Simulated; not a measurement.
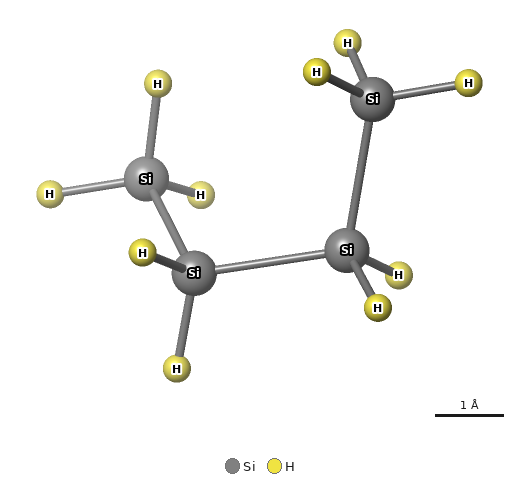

Figure 1. The starting structure (ball-and-stick view, seen at a tilt).

## Run report: Si4H10, molecular dynamics (part 1 of 4)

The run: molecular dynamics of Si4H10, SMILES [SiH3][SiH2][SiH2][SiH3]. Method and program: RKS revPBE-d3bj/6-31G*.

The geometry comes from this level: PBE0-D4/def2-TZVP.

Input file:
```yaml
crystal:
  periodic: [false, false, false]
  atoms:
    - {symbol: Si, position_ang: [-0.421490, 2.102244, 1.007131]}
    - {symbol: Si, position_ang: [-1.565266, 0.167690, 0.360911]}
    - {symbol: Si, position_ang: [-0.310874, -0.999620, -1.230281]}
    - {symbol: Si, position_ang: [1.806230, -1.488149, -0.365658]}
    - {symbol: H, position_ang: [-1.216728, 2.900250, 1.978692]}
    - {symbol: H, position_ang: [0.872493, 1.730258, 1.640061]}
    - {symbol: H, position_ang: [-0.138626, 2.945088, -0.185842]}
    - {symbol: H, position_ang: [-1.771290, -0.702747, 1.552945]}
    - {symbol: H, position_ang: [-2.902770, 0.528941, -0.188070]}
    - {symbol: H, position_ang: [-0.161314, -0.154684, -2.448782]}
    - {symbol: H, position_ang: [-1.002606, -2.260566, -1.620564]}
    - {symbol: H, position_ang: [2.612451, -2.284313, -1.329648]}
    - {symbol: H, position_ang: [2.529444, -0.222393, -0.068669]}
    - {symbol: H, position_ang: [1.670356, -2.261999, 0.897784]}
basis:
  gaussian: {orbitals: "6-31G*"}
hamiltonian: {xc: {name: revPBE}, dispersion: d3bj}
md: {timestep: 1 fs, n_steps: 50, ensemble: nve, temperature: 1500, initial_velocities: maxwell_boltzmann, seed: 374}
```

Hardware: 4 threads of Arm Neoverse V1, 23 GiB of memory available, shared host.

Run as:
```bash
dft run in.yaml --threads 4 --pin off --events-out ev --progress --plain --max-ram 10444MiB
```

What the program printed:
```
Functional definition: revPBE
  name "revPBE"
  cite "Zhang & Yang, Phys. Rev. Lett. 80, 890 (1998) doi:10.1103/PhysRevLett.80.890"
  cite "Perdew, Burke & Ernzerhof, Phys. Rev. Lett. 77, 3865 (1996) doi:10.1103/PhysRevLett.77.3865"
  parameter kappa = 1.245
  parameter beta = 0.06672455060314922
  exchange = pbe_x(kappa = kappa, mu = beta*pi^2/3)
  correlation = pbe_c(beta = beta)
1272 factors; their error is unknown
mean field evaluation 1: about -31663.4159 eV, gradient 1.6e1 eV
mean field evaluation 2: about -31664.4383 eV, gradient 7.7e0 eV
mean field evaluation 4: about -31664.6902 eV, gradient 5.3e-1 eV
mean field evaluation 8: about -31664.5578 eV, gradient 1.4e-2 eV
mean field -31664.55777335 eV, -1163.6510351624 hartree, gradient 3.0e-5 eV, S^2 0.000000; 0 other end points of the search recorded, 0 dependent functions left out
the calculation of the forces begins
reference -31664.55783512 eV, -1163.6510374323 hartree; 33, 33 occupied and 63, 63 virtual orbitals, 1272 factors
md step     0: t =     0.00 fs  T =  1500.0 K  F+E_penalty+E_count = -31665.40457218 eV  E_kin = 2.326680 eV  conserved = -31663.07789220 eV  (23 SCF iters)
these checks for a lower state are left out or cut short: starts, cluster_reference, orbital_swaps, neighbouring_geometries, increment
1272 factors; their error is unknown
mean field evaluation 16: about -31664.4644 eV, gradient 9.3e-2 eV
mean field -31664.46445183 eV, -1163.6476056598 hartree, gradient 2.0e-5 eV, S^2 0.000000; 0 other end points of the search recorded, 0 dependent functions left out
the calculation of the forces begins
reference -31664.46451356 eV, -1163.6476079285 hartree; 33, 33 occupied and 63, 63 virtual orbitals, 1272 factors
md step     1: t =     1.00 fs  T =  1442.5 K  F+E_penalty+E_count = -31665.31167587 eV  E_kin = 2.237420 eV  conserved = -31663.07425611 eV  (26 SCF iters, 3 dispersion substeps)
[... from here on the SCF iterations and repeated set-up lines of each step are left out, up to the last step ...]
md step     2: t =     2.00 fs  T =  1307.1 K  F+E_penalty+E_count = -31665.09460421 eV  E_kin = 2.027426 eV  conserved = -31663.06717856 eV  (26 SCF iters, 3 dispersion substeps)
md step     3: t =     3.00 fs  T =  1157.4 K  F+E_penalty+E_count = -31664.85787605 eV  E_kin = 1.795323 eV  conserved = -31663.06255291 eV  (26 SCF iters, 3 dispersion substeps)
md step     4: t =     4.00 fs  T =  1037.4 K  F+E_penalty+E_count = -31664.67229510 eV  E_kin = 1.609202 eV  conserved = -31663.06309269 eV  (26 SCF iters, 3 dispersion substeps)
md step     5: t =     5.00 fs  T =   947.2 K  F+E_penalty+E_count = -31664.53487682 eV  E_kin = 1.469232 eV  conserved = -31663.06564509 eV  (26 SCF iters, 3 dispersion substeps)
md step     6: t =     6.00 fs  T =   865.9 K  F+E_penalty+E_count = -31664.40981204 eV  E_kin = 1.343164 eV  conserved = -31663.06664796 eV  (26 SCF iters, 3 dispersion substeps)
md step     7: t =     7.00 fs  T =   782.5 K  F+E_penalty+E_count = -31664.27985864 eV  E_kin = 1.213806 eV  conserved = -31663.06605262 eV  (26 SCF iters, 3 dispersion substeps)
md step     8: t =     8.00 fs  T =   700.0 K  F+E_penalty+E_count = -31664.15116253 eV  E_kin = 1.085737 eV  conserved = -31663.06542598 eV  (26 SCF iters, 3 dispersion substeps)
md step     9: t =     9.00 fs  T =   623.7 K  F+E_penalty+E_count = -31664.03275499 eV  E_kin = 0.967487 eV  conserved = -31663.06526781 eV  (26 SCF iters, 3 dispersion substeps)
md step    10: t =    10.00 fs  T =   557.5 K  F+E_penalty+E_count = -31663.92928973 eV  E_kin = 0.864790 eV  conserved = -31663.06449983 eV  (26 SCF iters, 3 dispersion substeps)
md step    11: t =    11.00 fs  T =   511.6 K  F+E_penalty+E_count = -31663.85574537 eV  E_kin = 0.793592 eV  conserved = -31663.06215319 eV  (26 SCF iters, 3 dispersion substeps)
md step    12: t =    12.00 fs  T =   508.9 K  F+E_penalty+E_count = -31663.84918895 eV  E_kin = 0.789366 eV  conserved = -31663.05982328 eV  (26 SCF iters, 3 dispersion substeps)
md step    13: t =    13.00 fs  T =   568.8 K  F+E_penalty+E_count = -31663.94334911 eV  E_kin = 0.882277 eV  conserved = -31663.06107245 eV  (26 SCF iters, 3 dispersion substeps)
md step    14: t =    14.00 fs  T =   678.0 K  F+E_penalty+E_count = -31664.11815962 eV  E_kin = 1.051596 eV  conserved = -31663.06656322 eV  (26 SCF iters, 3 dispersion substeps)
md step    15: t =    15.00 fs  T =   786.5 K  F+E_penalty+E_count = -31664.29207143 eV  E_kin = 1.219928 eV  conserved = -31663.07214340 eV  (26 SCF iters, 3 dispersion substeps)
md step    16: t =    16.00 fs  T =   843.7 K  F+E_penalty+E_count = -31664.38211561 eV  E_kin = 1.308736 eV  conserved = -31663.07337919 eV  (26 SCF iters, 3 dispersion substeps)
md step    17: t =    17.00 fs  T =   837.7 K  F+E_penalty+E_count = -31664.36921638 eV  E_kin = 1.299430 eV  conserved = -31663.06978589 eV  (26 SCF iters, 3 dispersion substeps)
md step    18: t =    18.00 fs  T =   799.8 K  F+E_penalty+E_count = -31664.30567432 eV  E_kin = 1.240557 eV  conserved = -31663.06511752 eV  (26 SCF iters, 3 dispersion substeps)
md step    19: t =    19.00 fs  T =   771.2 K  F+E_penalty+E_count = -31664.25999004 eV  E_kin = 1.196178 eV  conserved = -31663.06381250 eV  (26 SCF iters, 3 dispersion substeps)
md step    20: t =    20.00 fs  T =   765.2 K  F+E_penalty+E_count = -31664.25296009 eV  E_kin = 1.186946 eV  conserved = -31663.06601391 eV  (26 SCF iters, 3 dispersion substeps)
md step    21: t =    21.00 fs  T =   764.4 K  F+E_penalty+E_count = -31664.25390491 eV  E_kin = 1.185731 eV  conserved = -31663.06817383 eV  (26 SCF iters, 3 dispersion substeps)
md step    22: t =    22.00 fs  T =   748.6 K  F+E_penalty+E_count = -31664.22944753 eV  E_kin = 1.161184 eV  conserved = -31663.06826398 eV  (26 SCF iters, 3 dispersion substeps)
md step    23: t =    23.00 fs  T =   714.1 K  F+E_penalty+E_count = -31664.17490280 eV  E_kin = 1.107694 eV  conserved = -31663.06720900 eV  (26 SCF iters, 3 dispersion substeps)
md step    24: t =    24.00 fs  T =   669.0 K  F+E_penalty+E_count = -31664.10408506 eV  E_kin = 1.037645 eV  conserved = -31663.06643965 eV  (26 SCF iters, 3 dispersion substeps)
md step    25: t =    25.00 fs  T =   621.1 K  F+E_penalty+E_count = -31664.02932921 eV  E_kin = 0.963326 eV  conserved = -31663.06600311 eV  (26 SCF iters, 3 dispersion substeps)
md step    26: t =    26.00 fs  T =   577.4 K  F+E_penalty+E_count = -31663.96028571 eV  E_kin = 0.895542 eV  conserved = -31663.06474356 eV  (26 SCF iters, 3 dispersion substeps)
md step    27: t =    27.00 fs  T =   553.0 K  F+E_penalty+E_count = -31663.91981024 eV  E_kin = 0.857715 eV  conserved = -31663.06209485 eV  (26 SCF iters, 3 dispersion substeps)
md step    28: t =    28.00 fs  T =   573.7 K  F+E_penalty+E_count = -31663.94983170 eV  E_kin = 0.889831 eV  conserved = -31663.06000114 eV  (26 SCF iters, 3 dispersion substeps)
md step    29: t =    29.00 fs  T =   656.9 K  F+E_penalty+E_count = -31664.08073576 eV  E_kin = 1.019004 eV  conserved = -31663.06173198 eV  (26 SCF iters, 3 dispersion substeps)
md step    30: t =    30.00 fs  T =   785.3 K  F+E_penalty+E_count = -31664.28525252 eV  E_kin = 1.218056 eV  conserved = -31663.06719611 eV  (26 SCF iters, 3 dispersion substeps)
md step    31: t =    31.00 fs  T =   909.0 K  F+E_penalty+E_count = -31664.48195123 eV  E_kin = 1.410030 eV  conserved = -31663.07192090 eV  (26 SCF iters, 3 dispersion substeps)
md step    32: t =    32.00 fs  T =   985.3 K  F+E_penalty+E_count = -31664.60036557 eV  E_kin = 1.528331 eV  conserved = -31663.07203469 eV  (26 SCF iters, 3 dispersion substeps)
md step    33: t =    33.00 fs  T =  1012.2 K  F+E_penalty+E_count = -31664.63818624 eV  E_kin = 1.570120 eV  conserved = -31663.06806668 eV  (26 SCF iters, 3 dispersion substeps)
md step    34: t =    34.00 fs  T =  1024.2 K  F+E_penalty+E_count = -31664.65322074 eV  E_kin = 1.588711 eV  conserved = -31663.06450982 eV  (26 SCF iters, 3 dispersion substeps)
md step    35: t =    35.00 fs  T =  1052.4 K  F+E_penalty+E_count = -31664.69763853 eV  E_kin = 1.632436 eV  conserved = -31663.06520294 eV  (26 SCF iters, 3 dispersion substeps)
md step    36: t =    36.00 fs  T =  1092.5 K  F+E_penalty+E_count = -31664.76321552 eV  E_kin = 1.694567 eV  conserved = -31663.06864896 eV  (26 SCF iters, 3 dispersion substeps)
md step    37: t =    37.00 fs  T =  1115.3 K  F+E_penalty+E_count = -31664.80063938 eV  E_kin = 1.729909 eV  conserved = -31663.07073060 eV  (25 SCF iters, 3 dispersion substeps)
md step    38: t =    38.00 fs  T =  1100.6 K  F+E_penalty+E_count = -31664.77729379 eV  E_kin = 1.707117 eV  conserved = -31663.07017694 eV  (26 SCF iters, 3 dispersion substeps)
md step    39: t =    39.00 fs  T =  1050.9 K  F+E_penalty+E_count = -31664.69871659 eV  E_kin = 1.630140 eV  conserved = -31663.06857671 eV  (26 SCF iters, 3 dispersion substeps)
md step    40: t =    40.00 fs  T =   980.3 K  F+E_penalty+E_count = -31664.58797689 eV  E_kin = 1.520521 eV  conserved = -31663.06745564 eV  (26 SCF iters, 3 dispersion substeps)
md step    41: t =    41.00 fs  T =   899.9 K  F+E_penalty+E_count = -31664.46267548 eV  E_kin = 1.395807 eV  conserved = -31663.06686836 eV  (26 SCF iters, 3 dispersion substeps)
md step    42: t =    42.00 fs  T =   816.8 K  F+E_penalty+E_count = -31664.33286273 eV  E_kin = 1.266910 eV  conserved = -31663.06595312 eV  (26 SCF iters, 3 dispersion substeps)
md step    43: t =    43.00 fs  T =   740.7 K  F+E_penalty+E_count = -31664.21331565 eV  E_kin = 1.148954 eV  conserved = -31663.06436156 eV  (26 SCF iters, 3 dispersion substeps)
md step    44: t =    44.00 fs  T =   686.4 K  F+E_penalty+E_count = -31664.12792794 eV  E_kin = 1.064631 eV  conserved = -31663.06329667 eV  (26 SCF iters, 3 dispersion substeps)
md step    45: t =    45.00 fs  T =   661.8 K  F+E_penalty+E_count = -31664.09123915 eV  E_kin = 1.026589 eV  conserved = -31663.06464976 eV  (26 SCF iters, 3 dispersion substeps)
md step    46: t =    46.00 fs  T =   654.0 K  F+E_penalty+E_count = -31664.08252135 eV  E_kin = 1.014462 eV  conserved = -31663.06805928 eV  (26 SCF iters, 3 dispersion substeps)
md step    47: t =    47.00 fs  T =   634.2 K  F+E_penalty+E_count = -31664.05368656 eV  E_kin = 0.983675 eV  conserved = -31663.07001161 eV  (26 SCF iters, 3 dispersion substeps)
md step    48: t =    48.00 fs  T =   588.0 K  F+E_penalty+E_count = -31663.97976395 eV  E_kin = 0.912057 eV  conserved = -31663.06770691 eV  (26 SCF iters, 3 dispersion substeps)
md step    49: t =    49.00 fs  T =   537.7 K  F+E_penalty+E_count = -31663.89699296 eV  E_kin = 0.833982 eV  conserved = -31663.06301100 eV  (26 SCF iters, 3 dispersion substeps)
these checks for a lower state are left out or cut short: starts, cluster_reference, orbital_swaps, neighbouring_geometries, increment
1272 factors; their error is unknown
mean field -31663.06408842 eV, -1163.5961432537 hartree, gradient 1.8e-5 eV, S^2 0.000000; 0 other end points of the search recorded, 0 dependent functions left out
the calculation of the forces begins
reference -31663.06415346 eV, -1163.5961456440 hartree; 33, 33 occupied and 63, 63 virtual orbitals, 1272 factors
1272 factors; their error is unknown
mean field -31663.06408842 eV, -1163.5961432537 hartree, gradient 1.8e-5 eV, S^2 0.000000; 1 other end points of the search recorded, 0 dependent functions left out
the calculation of the forces begins
reference -31663.06415346 eV, -1163.5961456440 hartree; 33, 33 occupied and 63, 63 virtual orbitals, 1272 factors
md step    50: t =    50.00 fs  T =   523.8 K  F+E_penalty+E_count = -31663.87374392 eV  E_kin = 0.812510 eV  conserved = -31663.06123435 eV  (26 SCF iters, 3 dispersion substeps)
```

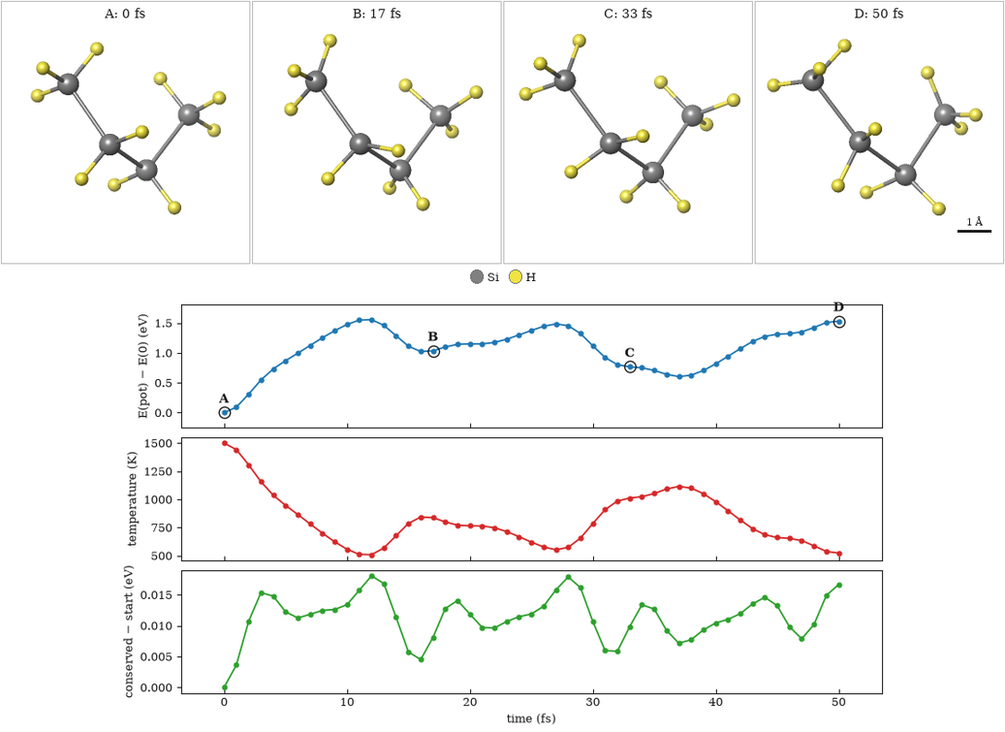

Figure 2. Frames of the molecular dynamics (ball-and-stick, seen at a tilt) above the curves, on which the letters mark them. The trajectory kept here has 51 frames over 50 fs. The temperature starts at 1500 K, ranges from 509 to 1500 K and averages 801 K over the second half. The potential energy ends 1.531 eV above its first value. The conserved quantity stays within 0.018 eV. After an unweighted best fit of the last frame on the first, the root-mean-square displacement is 0.47 Å.

```
Total energy: -31663.87380896 eV, -1163.6258999347 hartree
Atom 0 at    -0.616023     2.371843     1.202105 Å, force     1.569349    -2.792182     0.320191 eV/Å
Atom 1 at    -1.382446     0.304814     0.258753 Å, force    -1.798469    -0.221671    -0.128013 eV/Å
Atom 2 at    -0.378027    -1.267061    -1.264715 Å, force     0.954445     0.435083     1.190506 eV/Å
Atom 3 at     1.934983    -1.606186    -0.460347 Å, force    -3.560918    -0.615527     0.069936 eV/Å
Atom 4 at    -1.356931     2.221439     2.475187 Å, force    -0.501434     0.804111     0.161158 eV/Å
Atom 5 at     0.811471     1.923550     1.713963 Å, force    -0.749530     0.607197    -0.504852 eV/Å
Atom 6 at    -0.550878     3.484294     0.293629 Å, force    -0.105066     1.211226    -0.330078 eV/Å
Atom 7 at    -1.980678    -0.078403     1.600550 Å, force     0.361502    -0.601874    -0.041565 eV/Å
Atom 8 at    -2.787511     0.377003    -0.478260 Å, force     0.863105     0.384380     0.306173 eV/Å
Atom 9 at    -0.600548    -0.312145    -2.381209 Å, force     0.051766    -0.216438    -0.671440 eV/Å
Atom 10 at    -1.060804    -2.651331    -1.407097 Å, force     0.208079     0.775000     0.025367 eV/Å
Atom 11 at     2.716922    -2.148144    -1.492659 Å, force     1.415192    -0.853629    -1.225541 eV/Å
Atom 12 at     2.511988    -0.624633     0.364452 Å, force     0.896660     1.658013     0.742232 eV/Å
Atom 13 at     1.398426    -2.565714     0.550948 Å, force     0.395320    -0.573689     0.085925 eV/Å
Dipole moment:     0.242261     0.116333    -0.106249 e Å
```

Trajectory as extended XYZ (Å, eV, eV/Å), 51 frames, from step=0 to step=50:
```
14
Properties=species:S:1:pos:R:3:forces:R:3 step=0 time_fs=0.0 energy=-31665.40457 temperature=1500.0
Si   -0.4215    2.1022    1.0071   -0.0736  -0.1171  -0.0295
Si   -1.5653    0.1677    0.3609    0.1173   0.0453  -0.0510
Si   -0.3109   -0.9996   -1.2303    0.0439   0.0264   0.1257
Si    1.8062   -1.4881   -0.3657   -0.1236   0.0295  -0.0620
H    -1.2167    2.9003    1.9787   -0.1272   0.1555   0.1742
H     0.8725    1.7303    1.6401    0.2206  -0.0474   0.1076
H    -0.1386    2.9451   -0.1858    0.0601   0.1548  -0.1990
H    -1.7713   -0.7027    1.5529   -0.0527  -0.1489   0.2018
H    -2.9028    0.5289   -0.1881   -0.2441   0.0537  -0.0811
H    -0.1613   -0.1547   -2.4488    0.0170   0.1330  -0.2184
H    -1.0026   -2.2606   -1.6206   -0.1213  -0.2158  -0.0881
H     2.6125   -2.2843   -1.3296    0.1588  -0.1419  -0.1592
H     2.5294   -0.2224   -0.0687    0.1330   0.2041   0.0556
H     1.6704   -2.2620    0.8978   -0.0083  -0.1312   0.2233
14
Properties=species:S:1:pos:R:3:forces:R:3 step=1 time_fs=1.0 energy=-31665.31168 temperature=1442.5
Si   -0.4239    2.1116    1.0132    0.2920  -0.6735   0.4501
Si   -1.5609    0.1710    0.3594   -0.5230  -0.0018  -0.1306
Si   -0.3071   -1.0037   -1.2312   -0.2297  -0.3184   0.1188
Si    1.8062   -1.4923   -0.3696   -0.9083  -0.0044   0.3012
H    -1.2330    2.8603    2.0069   -0.1304   0.3041   0.1261
H     0.9092    1.7644    1.6546   -0.2559   0.0529  -0.1408
H    -0.1654    2.8781   -0.2127    0.0934   0.4759  -0.4069
H    -1.8103   -0.7448    1.5263    0.0513   0.0066   0.0430
H    -2.9458    0.5220   -0.1991    0.4090  -0.0344   0.1367
H    -0.1012   -0.1983   -2.4683   -0.0643   0.1358  -0.2255
H    -1.0529   -2.2764   -1.5810    0.1290   0.1398  -0.0464
H     2.5632   -2.2389   -1.3519    0.6482  -0.5741  -0.6120
H     2.4774   -0.2463   -0.0456    0.5074   0.8352   0.0975
H     1.6914   -2.2267    0.9093   -0.0187  -0.3437   0.2888
```
